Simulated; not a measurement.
**HfB (Fm-3m): cost and accuracy of phonon frequencies**

Which level is worth its cost for the vibrations of HfB (Fm-3m)?

Calculated with an electronic-structure code; DFT PBEsol, scalar-relativistic, plane waves, PAW, in the first sound run; inputs show where later runs differ.

## 1. Set-up

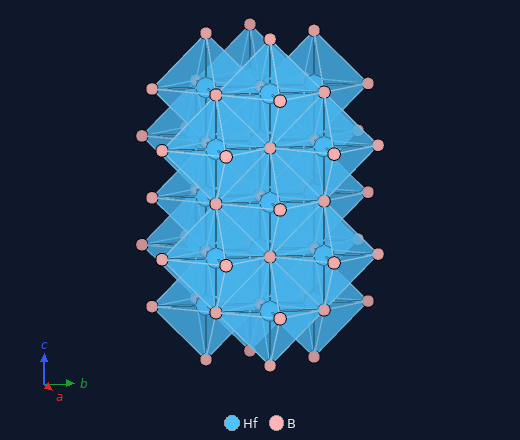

The cell as given, slightly off an axis (hafnium blue, boron pink). 1×1×2 cells are drawn. This picture shows the conventional cell, with its axes. Some periodic images of atoms are drawn too.

## 2. Rough relaxation

A rough relaxation comes first, because large forces or stress need no tight tolerances yet.

Input file input.yaml:

```yaml
crystal:
  lattice:
    - [0.0, 2.31, 2.31]
    - [2.31, 0.0, 2.31]
    - [2.31, 2.31, 0.0]
  atoms:
    - { symbol: Hf, position: [0.5, 0.5, 0.5] }
    - { symbol: B, position: [0.0, 0.0, 0.0] }
kpoints:
  mp_grid: { grid: [8, 8, 8] }
hamiltonian:
  xc: pbesol
scf:
  occupations: { method: gaussian, width: 0.1 }
output:
  forces: true
  stress: true
  eigenvalues: true
relax:
  adjacent_minimum: "off"
  f_tol: 0.05
  max_steps: 80
  cell: { stress_tol: 0.5 }
```

On the command line:

```console
$ dft run input.yaml --threads 4 --pin off --max-ram 7168MiB --backend cpu --events-out ev --progress --plain --runs-dir out
```

Numbers of over 12 decimals in the logs are rounded to 6 here.

Output:

```text
The last accepted step is kept in <dir> (removed where the run ends without a failure and the disk answers)
Engine: dft, x86_64-unknown-linux-gnu
Pseudopotentials: kind: paw
Pseudopotential: Hf, paw, valence charge 26, recommended cutoff 420 eV (normal), Hf.paw
Pseudopotential: B, paw, valence charge 3, recommended cutoff 420 eV (normal), B.paw
Functional definition: PBEsol
  exchange = pbesol_x
[...]
--- Relaxed structure (4 steps of the walk, 4 accepted, 1 SCFs on fresh bases) ---
  F+E_penalty+E_count = -15751.55519692 eV   max|allowed force component| = 2.107e-29 eV/Å   (the final SCF, on the basis selected at the relaxed cell)
  cell:  # Å, volume = 27.4232 Å³
    - [0, 2.393478, 2.393478]
    - [2.393478, 0, 2.393478]
    - [2.393478, 2.393478, 0]
  atoms:
    - { symbol: Hf, position: [0.5, 0.5, 0.5] }
    - { symbol: B, position: [0, 0, 0] }
[key lines of the parts left out:]
SCF converged after 4 iterations
Free energy (F): -15751.555197 eV
Fermi energy:    17.472001 eV
P = ⅓ Tr σ = 0.1165 GPa (1.165 kbar)
```

The job ended after 1.2 s (4 threads of Intel Xeon 6975P-C (Granite Rapids), shared host; peak memory 0.37 GiB; 3.4 s of CPU time).

Relaxation path:

```
step  energy less that of the first step (eV)  largest force component (eV/Å)  pressure (GPa)  volume (Å³)
   1                                   0.0000                          0.0000           23.53        24.65
   2                                  -0.1650                          0.0000           -6.05        28.44
   3                                  -0.1848                          0.0000           -0.91        27.57
   4                                  -0.1853                          0.0000            0.05        27.42
  5*                                  -0.1879                          0.0000            0.12        27.42
```

Relaxation steps marked * repeat the geometry before them on a plane-wave basis chosen anew for their cell, so energy and pressure can jump there.

The run keeps the 48 symmetry operations that it works with, so distortions that break them were not tested.

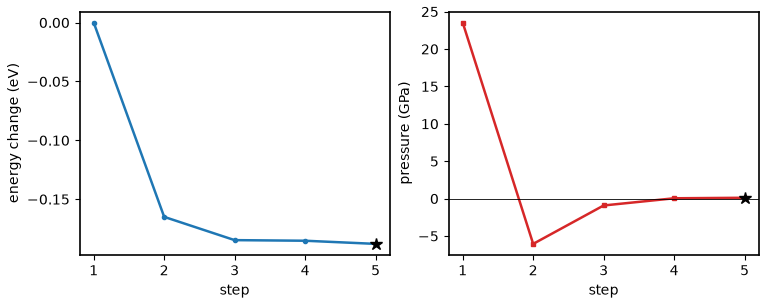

Energy and pressure along the relaxation. Stars mark steps on a basis chosen anew.

| conventional cell, symmetrised | before | after | change |
| --- | --- | --- | --- |
| a (Å) | 4.620 | 4.787 | +3.6 % |
| b (Å) | 4.620 | 4.787 | +3.6 % |
| c (Å) | 4.620 | 4.787 | +3.6 % |
| volume (Å³/atom) | 12.33 | 13.71 | +11.2 % |

Final coordinates:

```
Hf B
1.0
     0.00000    2.39348    2.39348
     2.39348    0.00000    2.39348
     2.39348    2.39348    0.00000
Hf B
1 1
Direct
  0.50000 0.50000 0.50000
  0.00000 0.00000 0.00000
```

Numbers from this step:

* pressure: 0.1165 GPa
* volume per atom: 13.71 Å³
* gap on the k-mesh: 0 eV

In this step the volume went from 12.33 to 13.71 Å³/atom.

## 3. Relaxation

Harmonic phonons are second derivatives at a point where the forces vanish, and they are wanted at zero stress, so atoms and cell are relaxed first.

input.yaml, the sections that differ from step 2:

```yaml
crystal:
  lattice:
    - [0.0, 2.3934782249, 2.3934782249]
    - [2.3934782249, 0.0, 2.3934782249]
    - [2.3934782249, 2.3934782249, 0.0]
  atoms:
    - { symbol: Hf, position: [0.5, 0.5, 0.5] }
    - { symbol: B, position: [0.0, 0.0, 0.0] }
kpoints:
  mp_grid: { grid: [14, 14, 14] }
relax:
  adjacent_minimum: "off"
  f_tol: 0.005
  max_steps: 80
  cell: { stress_tol: 0.05 }
# hamiltonian, scf, output: as in step 2
```

Output:

```text
[...]
Crystal: 2 atoms, lattice volume = 27.423 Å³
Basis set: ecut = 420 eV, 531 PW (Γ), exchange–correlation on 48×48×48 points (8 copies of the dense FFT grid, shifted against one another)
Bands: 19, of which v1, the nominal top of the filled ones, is band 15 counted from 1 (14 counted from 0)
Symmetry: 48 space group operations
[...]
k-points: 104 of 2744
[...]
k-point 103: bands = [... 11 lower, 11.8437, 16.0271, 16.0475, 16.2962, 21.8069, 22.9271, 24.2790, 24.3518]
--- Relaxed structure (3 steps of the walk, 3 accepted, 1 SCFs on fresh bases) ---
[...]
cell:  # Å, volume = 27.4364 Å³
    - [0, 2.393863, 2.393863]
    - [2.393863, 0, 2.393863]
    - [2.393863, 2.393863, 0]
  atoms:
    - { symbol: Hf, position: [0.5, 0.5, 0.5] }
    - { symbol: B, position: [0, 0, 0] }
[key lines of the parts left out:]
SCF converged after 4 iterations
Free energy (F): -15751.562325 eV
Fermi energy:    17.413294 eV
P = ⅓ Tr σ = 0.0004 GPa (0.004 kbar)
```

The job ended after 1.9 s (4 threads; peak memory 0.44 GiB; 6.4 s of CPU time).

Little changed from the start: no atom moved by 0.005 Å and no cell edge by 0.1 %.

This step gave:

```yaml
pressure: 3.80e-4 GPa
volume_per_atom: 13.72 Å³
```

In this step the volume went from 13.71 to 13.72 Å³/atom.

## 4. Relaxing to small forces for the phonons

Phonons need a cell at rest on their own settings, so the relaxation is repeated with tight tolerances on forces and stress on the k mesh and occupations of the first response run.

Input file input.yaml:

```yaml
crystal:
  lattice:
    - [0.0, 2.3938630719, 2.3938630719]
    - [2.3938630719, 0.0, 2.3938630719]
    - [2.3938630719, 2.3938630719, 0.0]
  atoms:
    - { symbol: Hf, position: [0.5, 0.5, 0.5] }
    - { symbol: B, position: [0.0, 0.0, 0.0] }
kpoints:
  mp_grid: { grid: [16, 16, 16] }
hamiltonian:
  xc: pbesol
scf:
  occupations: { method: methfessel_paxton, width: 0.15 }
output:
  forces: true
  stress: true
  eigenvalues: true
relax:
  adjacent_minimum: "off"
  f_tol: 0.001
  max_steps: 60
  cell: { stress_tol: 0.01 }
```

Output:

```text
[...]
Crystal: 2 atoms, lattice volume = 27.436 Å³
Basis set: ecut = 420 eV, 537 PW (Γ), exchange–correlation on 48×48×48 points (8 copies of the dense FFT grid, shifted against one another)
Bands: 19, of which v1, the nominal top of the filled ones, is band 15 counted from 1 (14 counted from 0)
Symmetry: 48 space group operations
[...]
k-points: 145 of 4096
[...]
k-point 144: bands = [... 11 lower, 11.9093, 16.0285, 16.0285, 16.1609, 22.3888, 22.3888, 24.3051, 24.3599]
--- Relaxed structure (3 steps of the walk, 3 accepted, 1 SCFs on fresh bases) ---
[...]
cell:  # Å, volume = 27.4287 Å³
    - [0, 2.393637, 2.393637]
    - [2.393637, 0, 2.393637]
    - [2.393637, 2.393637, 0]
  atoms:
    - { symbol: Hf, position: [0.5, 0.5, 0.5] }
    - { symbol: B, position: [0, 0, 0] }
[key lines of the parts left out:]
SCF converged after 6 iterations
Free energy (F): -15751.563835 eV
Fermi energy:    17.398539 eV
P = ⅓ Tr σ = -0.0002 GPa (-0.002 kbar)
```

Wall time 2.5 s (4 threads); peak memory 0.47 GiB.

Little changed from the start: no atom moved by 0.005 Å and no cell edge by 0.1 %.

This step gave:

- pressure: -2.44e-4 GPa
- volume per atom: 13.71 Å³

The forces vanish by symmetry and the pressure is 0.000 GPa, within the tolerances set. The cell now holds 13.71 Å³/atom.

## 5. Phonons at this level, cutoff 420 eV, level PBEsol, PAW

Phonons at the base level, against which the other rungs are read.

Input file input.yaml:

```yaml
crystal:
  lattice:
    - [0.0, 2.3936365599, 2.3936365599]
    - [2.3936365599, 0.0, 2.3936365599]
    - [2.3936365599, 2.3936365599, 0.0]
  atoms:
    - { symbol: Hf, position: [0.5, 0.5, 0.5] }
    - { symbol: B, position: [0.0, 0.0, 0.0] }
kpoints:
  mp_grid: { grid: [16, 16, 16] }
hamiltonian:
  xc: pbesol
scf:
  occupations: { method: methfessel_paxton, width: 0.15 }
output:
  eigenvalues: true
phonons:
  method: dfpt
  qmesh: [2, 2, 2]
  temperatures: { t_max: 1000, t_step: 50 }
  qpath:
    path:
      - [[0.0, 0.0, 0.0], [0.5, 0.0, 0.5], [0.625, 0.25, 0.625]]
      - [[0.375, 0.375, 0.75], [0.0, 0.0, 0.0], [0.5, 0.5, 0.5], [0.5, 0.25, 0.75], [0.5, 0.0, 0.5]]
    npoints: 10
```

Output:

```text
[...]
Crystal: 2 atoms, lattice volume = 27.429 Å³
Basis set: ecut = 420 eV, 531 PW (Γ), exchange–correlation on 48×48×48 points (8 copies of the dense FFT grid, shifted against one another)
Bands: 19, of which v1, the nominal top of the filled ones, is band 15 counted from 1 (14 counted from 0)
Symmetry: 48 space group operations
k-points: 145 of 4096
[...]
SCF iter   1: F=—  HF=-15751.567449 eV  |F-HF|=—  |Δ(HF+E_count)|=         —  Δρ=5.46e-3  dr2=1.13e-2  ethr=1.77e-3  ⟨swp⟩=4.1  Hψ=10774  notcnv=0
[...]
SCF iter   9: F=-15751.563835 eV  HF=-15751.563835 eV  |F-HF|=0.00e0  |Δ(HF+E_count)|=  1.47e-10  S|Δr|=    0.00e0  Δρ=1.40e-7  dr2=3.00e-12  ethr=1.00e-12  ⟨swp⟩=4.9  Hψ=14065  notcnv=0
SCF 1 converged in 9 iterations: F = -15751.563835 eV  dr2 = 3.00e-12
[...]
phonons: the bands overlap, so this run is a metal and interpolates without the dipole-dipole term. If the crystal is really an insulator or semiconductor, its LO-TO splitting is missing
NSCF: frozen V_eff on 145 k-points
[...]
DFPT response loops at q = (0, 0, 0) (fractional): preconditioner auto → Kerker (q_TF=auto, 2.754 Å⁻¹) (partly filled bands, converged f_vac=0.000); β = 1.00, the filter's whole step (`scf.mixing.beta` (0.50) is not read by the response loops under this deck's `scf.mixing.preconditioner`; to damp them name `kerker` or `kerker_dos`, under which they read `scf.mixing.beta`, and type it under 1.00, their step now; both keys bind the ground state too); Broyden in place of MSR1
[...]
SCF converged after 9 iterations
[...]
Free energy (F): -15751.563835 eV
[...]
Internal energy: -15751.565222 eV  (E = F + TS)
E sigma→0 (E₀):  -15751.564182 eV
Entropy (-TS):   0.001387 eV (0.694 meV/atom)
Fermi energy:    17.398539 eV
[...]
--- Band table (eV; the first three rows and the last of 145) ---
  k-point 0: bands = [... 11 lower, 8.1898, 19.4191, 19.4191, 19.4191, 21.1392, 21.1392, 21.1392, 21.1711]
  k-point 1: bands = [... 11 lower, 8.2897, 19.0515, 19.3597, 19.3597, 20.2706, 20.2706, 21.3233, 22.2982]
  k-point 2: bands = [... 11 lower, 8.5828, 18.2645, 18.8293, 18.8293, 20.1280, 20.1280, 21.6158, 23.5597]
  k-point 144: bands = [... 11 lower, 11.9093, 16.0285, 16.0285, 16.1609, 22.3888, 22.3888, 24.3051, 24.3599]
--- Phonons (Γ-DFPT): 2 representative perturbations + reference (Σ response iterations 6) ---
  ASR residual: 9.825e-6 → 0.000e0 eV/Å²; symmetrization residual: 1.484e-8 eV/Å²
  ASR residual per site (eV/Å²): 3.11e-6 9.83e-6
  Γ frequencies (cm⁻¹): 0.00 0.00 0.00 469.60 469.60 469.60
--- Phonons (arbitrary-q DFPT): 3 irreducible q on the 2×2×2 mesh ---
  q = [0.0000, 0.0000, 0.0000] (star 1, of the zone-centre solve; hermiticity 3.59e-9, symmetrization 1.03e-12): -0.00 -0.00 0.00 469.60 469.60 469.60
  q = [0.0000, 0.0000, -0.5000] (star 4, 2 solved perturbations on 1098 of 4096 k-point pairs; hermiticity 1.84e-8, symmetrization 9.22e-9): 146.61 148.28 148.28 461.74 461.74 497.12
  q = [0.0000, -0.5000, -0.5000] (star 3, 4 solved perturbations in 1940 linear systems a pass and spin channel, the states on 621 of 4096 k-point pairs; hermiticity 5.87e-8, symmetrization 2.87e-9): 120.69 120.69 159.26 488.73 488.73 575.85
  sum rule: each row above includes the acoustic sum rule's correction from the zone centre's row sums; it moved no ω² by more than (0.50 cm⁻¹)²
  mesh force constants: q→R imaginary residual 2.77e-17; ASR residual 9.825e-6 → 0.000e0 eV/Å²; symmetrization residual 8.882e-15 eV/Å²
  interpolated dispersion: 62 rows × 6 modes
  density of states and harmonic sums: on the 22×22×22 q-mesh, interpolated from the force constants of a 2×2×2 supercell (no non-analytic term)
  largest difference from the sums on the solved wave vectors: F 7.62e-2 eV, S 1.08e-4 and C_V 3.23e-5 eV/K
  zero-point energy: 0.115498 eV/cell   skipped modes (ω ≤ 0): 3   left out of the sums: 4.70e-5 of the cell's modes: C_V's classical limit lies that fraction below 3 k_B per atom; for a crystal, a wire or a layer, F and S can be off by more, and a phonons.interpolated_qmesh denser along its periods is the remedy for the sampling
```

Wall time 36 s (4 threads); peak memory 1.8 GiB; 2.2 min of CPU time.

The column dr2 measures how far the density is from self-consistency, as an energy; F and HF (Harris–Foulkes) agree once it is small.

This step gave:

```
sum-rule residual before enforcement                       : 9.83e-6 eV/Å²
lowest frequency on the path                               : 0 cm⁻¹
point group                                                : m-3m
highest frequency on the path or at a solved wavevector    : 575.9 cm⁻¹
mean frequency                                             : 310.5 cm⁻¹
Debye temperature (second moment)                          : 668 K
logarithmic mean frequency                                 : 250.2 cm⁻¹
highest optical mode at the zone centre (no LO-TO term)    : 469.6 cm⁻¹
lowest optical zone-centre mode                            : 469.6 cm⁻¹
lowest mode on the q mesh (acoustic modes at Γ apart)      : 120.7 cm⁻¹
zero-point energy per atom                                 : 57.75 meV
heat capacity at 300 K                                     : 20.08 J/(mol atoms K)
vibrational entropy at 300 K                               : 23.14 J/(mol atoms K)
edges of the widest gap between branches, on path and mesh : 159.5, 461.7 cm⁻¹
```

Patterns of degenerate modes are one choice out of their space. The modes at Γ (shares of kinetic energy by element, %):

| mode | frequency (cm⁻¹) | symmetry | Hf % | B % |
| --- | --- | --- | --- | --- |
| 1 | 0.0 | acoustic | 94 | 6 |
| 2 | 0.0 | acoustic | 94 | 6 |
| 3 | 0.0 | acoustic | 94 | 6 |
| 4 | 469.6 | T1u | 6 | 94 |
| 5 | 469.6 | T1u | 6 | 94 |
| 6 | 469.6 | T1u | 6 | 94 |

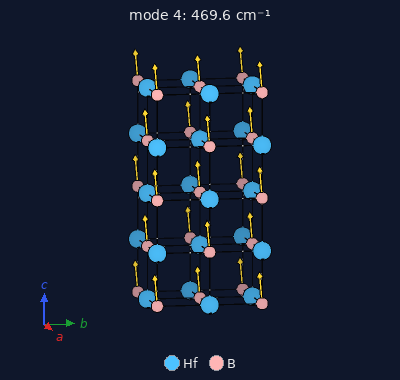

Displacement patterns of mode 4 at Γ; arrows are exaggerated. 1×1×2 conventional cells are drawn. Some periodic images of atoms are drawn too.

Interpolated from a 2×2×2 q mesh, rough between the solved points. Phonon branches along the path, in cm⁻¹:

```csv
point,branch 1,branch 2,branch 3,branch 4,branch 5,branch 6
Γ,0,0,0,470,470,470
X,121,121,159,489,489,576
U,139,139,149,482,494,546
jump to K,139,139,149,482,494,546
Γ,0,0,0,470,470,470
L,147,148,148,462,462,497
W,142,142,148,472,526,526
X,121,121,159,489,489,576
```

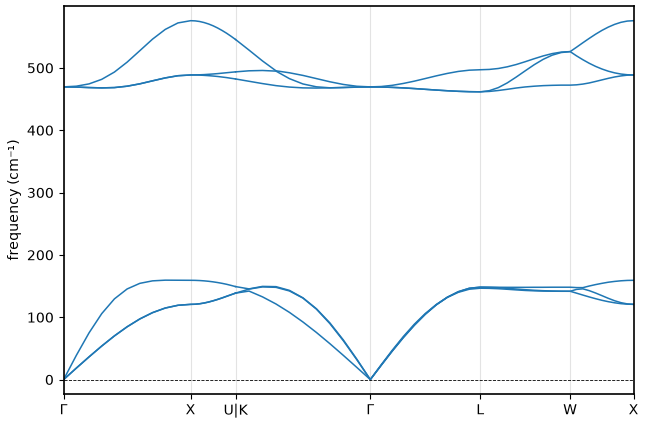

Phonon branches along the path.

Acoustic zeros apart, the lowest mode solved is real, 121 cm⁻¹.

## 6. Relaxation at the next level, cutoff 420 eV, level LDA, PAW

LDA is the simplest rung. It overbinds, so a smaller cell is to be expected. The cell is relaxed at this level first, starting from the base cell; the level goes from PBEsol, PAW to LDA, PAW.

This step: DFT LDA, scalar-relativistic, plane waves, PAW.

input.yaml, the sections that differ from step 5:

```yaml
hamiltonian:
  xc: lda
output:
  forces: true
  stress: true
  eigenvalues: true
relax:
  adjacent_minimum: "off"
  f_tol: 0.001
  max_steps: 60
  cell: { stress_tol: 0.01 }
# crystal, kpoints, scf: as in step 5
# phonons: removed
```

Output:

```text
[...]
Crystal: 2 atoms, lattice volume = 27.429 Å³
Basis set: ecut = 420 eV, 531 PW (Γ)
Bands: 19, of which v1, the nominal top of the filled ones, is band 15 counted from 1 (14 counted from 0)
Symmetry: 48 space group operations
[...]
k-points: 145 of 4096
[...]
k-point 144: bands = [... 11 lower, 12.2619, 16.3660, 16.3660, 16.4388, 22.7511, 22.7511, 24.7445, 24.7790]
--- Relaxed structure (5 steps of the walk, 5 accepted, 2 SCFs on fresh bases) ---
[...]
cell:  # Å, volume = 26.7617 Å³
    - [0, 2.374076, 2.374076]
    - [2.374076, 0, 2.374076]
    - [2.374076, 2.374076, 0]
  atoms:
    - { symbol: Hf, position: [0.5, 0.5, 0.5] }
    - { symbol: B, position: [0, 0, 0] }
[key lines of the parts left out:]
SCF converged after 5 iterations
Free energy (F): -15627.482354 eV
Fermi energy:    17.685539 eV
P = ⅓ Tr σ = 0.0001 GPa (0.001 kbar)
```

The job ended after 4.5 s (4 threads; peak memory 0.46 GiB).

The steps of the relaxation:

| step | energy less that of the first step (eV) | largest force component (eV/Å) | pressure (GPa) | volume (Å³) |
| --- | --- | --- | --- | --- |
| 1 | 0.0000 | 0.0000 | -4.44 | 27.43 |
| 2 | -0.0032 | 0.0000 | 4.10 | 26.21 |
| 3 | -0.0098 | 0.0000 | -0.14 | 26.78 |
| 4 | -0.0098 | 0.0000 | 0.00 | 26.76 |
| 5* | -0.0094 | 0.0000 | -0.02 | 26.76 |
| 6 | -0.0094 | 0.0000 | 0.00 | 26.76 |
| 7* | -0.0094 | 0.0000 | 0.00 | 26.76 |

Relaxation steps marked * repeat the geometry before them on a plane-wave basis chosen anew for their cell, so energy and pressure can jump there.

The run keeps the 48 symmetry operations that it works with, so distortions that break them were not tested.

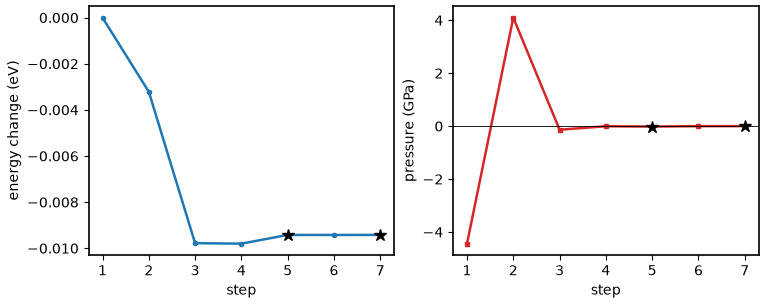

Energy and pressure along the relaxation. Stars mark steps on a basis chosen anew.

```csv
"conventional cell, symmetrised",before,after,change
a (Å),4.787,4.748,-0.8 %
b (Å),4.787,4.748,-0.8 %
c (Å),4.787,4.748,-0.8 %
volume (Å³/atom),13.71,13.38,-2.4 %
```

The relaxed structure:

```xyz
2
Lattice="0.0000 2.3741 2.3741 2.3741 0.0000 2.3741 2.3741 2.3741 0.0000" Properties=species:S:1:pos:R:3 pbc="T T T"
Hf    2.3741    2.3741    2.3741
B     0.0000    0.0000    0.0000
```

This step gave:

```yaml
pressure: 7.25e-5 GPa
volume_per_atom: 13.38 Å³
```

The volume is 13.38 Å³/atom, -2.4 % against the base level.

The cell shrank by 2.4 % in volume.

## 7. Phonons at this level, cutoff 420 eV, level LDA, PAW

Phonons at this level's own cell.

Input file input.yaml:

```yaml
crystal:
  lattice:
    - [0.0, 2.3740760403, 2.3740760403]
    - [2.3740760403, 0.0, 2.3740760403]
    - [2.3740760403, 2.3740760403, 0.0]
  atoms:
    - { symbol: Hf, position: [0.5, 0.5, 0.5] }
    - { symbol: B, position: [0.0, 0.0, 0.0] }
kpoints:
  mp_grid: { grid: [16, 16, 16] }
hamiltonian:
  xc: lda
scf:
  occupations: { method: methfessel_paxton, width: 0.15 }
output:
  eigenvalues: true
phonons:
  method: dfpt
  qmesh: [2, 2, 2]
  temperatures: { t_max: 1000, t_step: 50 }
  qpath:
    path:
      - [[0.0, 0.0, 0.0], [0.5, 0.0, 0.5], [0.625, 0.25, 0.625]]
      - [[0.375, 0.375, 0.75], [0.0, 0.0, 0.0], [0.5, 0.5, 0.5], [0.5, 0.25, 0.75], [0.5, 0.0, 0.5]]
    npoints: 10
```

Output:

```text
[...]
Crystal: 2 atoms, lattice volume = 26.762 Å³
Basis set: ecut = 420 eV, 531 PW (Γ), exchange–correlation on 48×48×48 points (8 copies of the dense FFT grid, shifted against one another)
Bands: 19, of which v1, the nominal top of the filled ones, is band 15 counted from 1 (14 counted from 0)
Symmetry: 48 space group operations
k-points: 145 of 4096
[...]
k-point 144: bands = [... 11 lower, 12.2619, 16.3660, 16.3660, 16.4388, 22.7511, 22.7511, 24.7445, 24.7790]
[...]
ASR residual: 8.988e-6 → 0.000e0 eV/Å²; symmetrization residual: 3.058e-7 eV/Å²
  ASR residual per site (eV/Å²): 8.99e-6 5.25e-6
  Γ frequencies (cm⁻¹): 0.00 0.00 0.00 474.60 474.60 474.60
--- Phonons (arbitrary-q DFPT): 3 irreducible q on the 2×2×2 mesh ---
[...]
interpolated dispersion: 62 rows × 6 modes
[...]
[key lines of the parts left out:]
SCF converged after 10 iterations
Free energy (F): -15627.482354 eV
Fermi energy:    17.685539 eV
```

Run time: 35 s. Hardware: 4 threads; peak memory 1.7 GiB; 2.2 min of CPU time.

Patterns of degenerate modes are one choice out of their space. The modes at Γ (shares of kinetic energy by element, %):

```
mode  frequency (cm⁻¹)  symmetry  Hf %  B %
   1               0.0  acoustic    94    6
   2               0.0  acoustic    94    6
   3               0.0  acoustic    94    6
   4             474.6       T1u     6   94
   5             474.6       T1u     6   94
   6             474.6       T1u     6   94
```

The highest optical mode at the zone centre (no LO-TO term) is 474.6 cm⁻¹, +5.0 cm⁻¹ against the base run, at a volume -2.4 % from the base. Acoustic zeros apart, the lowest mode solved is real, 122 cm⁻¹.

[end of part 1 of 3]

[Logs are printed without paths, hosts, clocks, repeated set-up lines and the standing remarks that a program may print on its own settings, such as how far it seeks lower states.]

[Hosts, paths, dates, database ids (printed as entryN), source tags and the programs' standing remarks are cut or masked in the printed files.]
